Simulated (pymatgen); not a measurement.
# CsAlMo₂O₈ seen with X-rays and with neutrons

CsAlMo₂O₈ in the trigonal space group P3̄m1; a = 5.551 Å and c = 8.037 Å. The two patterns below are simulations from the same structure, for Cu Kα₁ radiation (1.5406 Å) and neutrons of 1.225 Å (without magnetic scattering). The axis Q = 4π sin θ/λ doesn’t depend on the wavelength, so lines of the same planes stand at the same place.

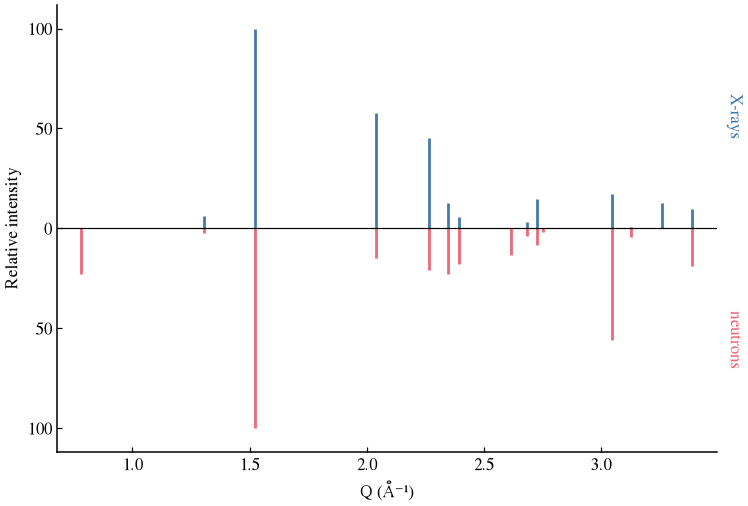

(101), at d = 4.126 Å, is the strongest line with both in the range shown. (022) goes from 17 % with X-rays to 56 % with neutrons. (012) goes from 58 % with X-rays to 15 % with neutrons. X-rays scatter from electrons, so Cs with 55 of them outweighs O with 8, and the atoms' scattering falls off towards high Q. Neutrons scatter from nuclei, without such a fall-off, and with scattering lengths that have nothing to do with the number of electrons: 5.4 fm for Cs, 6.7 fm for Mo, 3.4 fm for Al and 5.8 fm for O. Both patterns are scaled to their strongest line in the range shown; lines under about 0.5 % are missing.

Run times and hardware (pymatgen, CsAlMo2O8), all on 1 thread of Arm Neoverse V2, shared host:

| run | wall time |
| --- | --- |
| X-ray powder pattern | 1.2 s |
| neutron powder pattern | 1.2 s |
